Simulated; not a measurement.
# LiMnO₂: which moments are parallel?

LiMnO₂ in the monoclinic space group C2/m. Collinear spins, LDA+U. Red arrows stand for moments up, blue ones for moments down; the arrows' direction in space is only a way to draw them. Other atoms are drawn small. Thin lines mark a cell that repeats in the calculation.

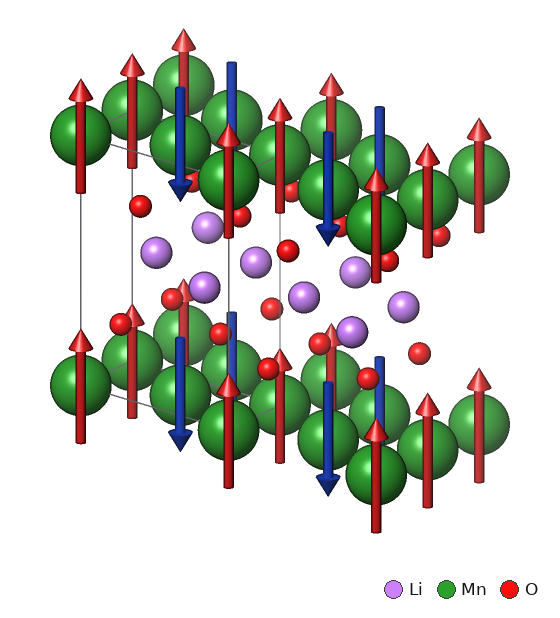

The Mn atoms carry 3.26 μB each, as the program attributes them to the atoms. Counted once each, as many moments point up as down, so the order is antiferromagnetic; the picture shows some atoms more than once. Seen from any one Mn atom, both Mn at 2.81 Å are antiparallel; of the 4 Mn at 3.06 Å, 2 are parallel and 2 antiparallel; of the 8 Mn at 5.02 Å, 4 are parallel and 4 antiparallel. One run doesn't tell whether another order has a lower energy.

Run time: 27 s on 2 threads of Arm Neoverse V2, shared host (SCF, LDA+U, spin-polarised, LiMnO2, 8 atoms, k-mesh 10×5×6, cutoff 420 eV).
